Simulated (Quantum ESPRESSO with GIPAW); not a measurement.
# Chemical-shift anisotropy of ¹⁵N in LiSiNO

LiSiNO, orthorhombic, space group Pca2₁ (No. 29). GIPAW with PBEsol, as programmed for Quantum ESPRESSO, gave the shielding tensors, after atoms and cell had been relaxed. The plot shows what the N site would give in a powder that doesn't spin, from the shielding tensor alone; couplings to other nuclei are left out, and 0.62 ppm of broadening is added. No reference line is used, so all values count from the isotropic shift.

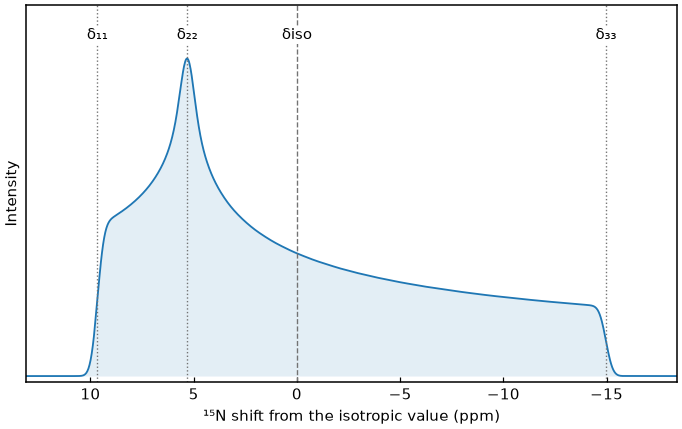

Each N atom has three Si and one Li at 1.75 to 2.29 Å. The pattern begins at δ₁₁ = 9.7 ppm, peaks at δ₂₂ = 5.3 ppm and ends at δ₃₃ = −15.0 ppm: the shifts with the field along each of the tensor's own axes. The span is 24.7 ppm. Fast spinning at the magic angle would gather all this into one line at zero, the mean of the three.

Values given without a source come from calculations.

Cost of the run (Quantum ESPRESSO's gipaw.x, NMR shieldings, PBEsol, LiSiNO, 16 atoms, k-mesh 3×2×3, cutoff 55 Ry): 4.9 min of wall time on 4 MPI ranks of Arm Neoverse V1, shared host. The earlier runs whose files it reads are not counted.

[This study's Quantum ESPRESSO runs used a patched development version (8.0dev).]
